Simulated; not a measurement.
# Phonon branches of Pd

Palladium (Pd), cubic, space group Fm3̄m (No. 225); a = 3.942 Å. Frequencies computed with PBE from force constants that density-functional perturbation theory gave on 4 × 4 × 4 wavevectors (a plane-wave cutoff of 420 eV and 20 × 20 × 20 k-points), at the computed lattice constants. The density of states is smoothed a little.

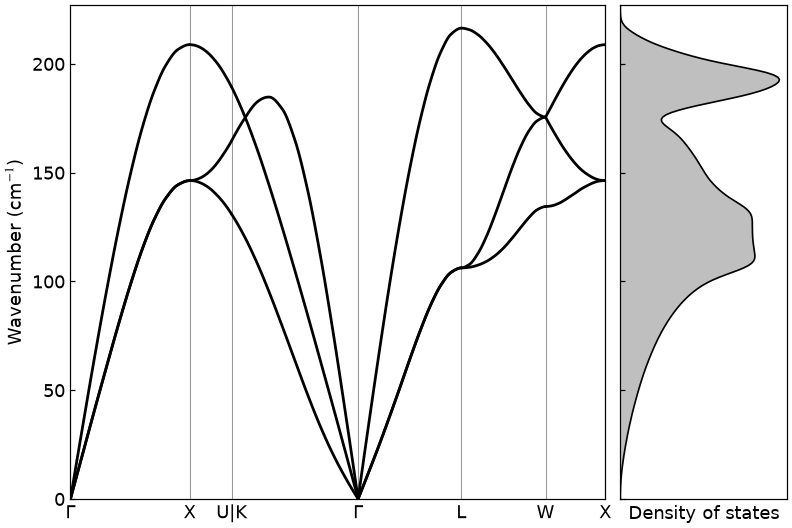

**How many atoms does the primitive cell hold, judging by the number of branches?** One: there are 3 branches, three for each atom.

**Which of the acoustic branches coincide along a line from Γ?** Along Γ–X, for example, the two lowest branches coincide: they are the transverse acoustic pair, which reaches 146 cm⁻¹ at X.

**What do the slopes of the acoustic branches at Γ tell?** The slopes of the acoustic branches next to Γ give speeds of sound towards X of 2.4 km/s for the two transverse waves and 3.8 km/s for the longitudinal one.

**What is the highest frequency on the path, in cm⁻¹ and in THz?** 216 cm⁻¹, which is 6.49 THz.

Run time: 2.1 min on 4 threads of Arm Neoverse V2, shared host (DFPT phonons, PBE, Pd, 1 atom, k-mesh 20×20×20, cutoff 420 eV, q-mesh 4×4×4).
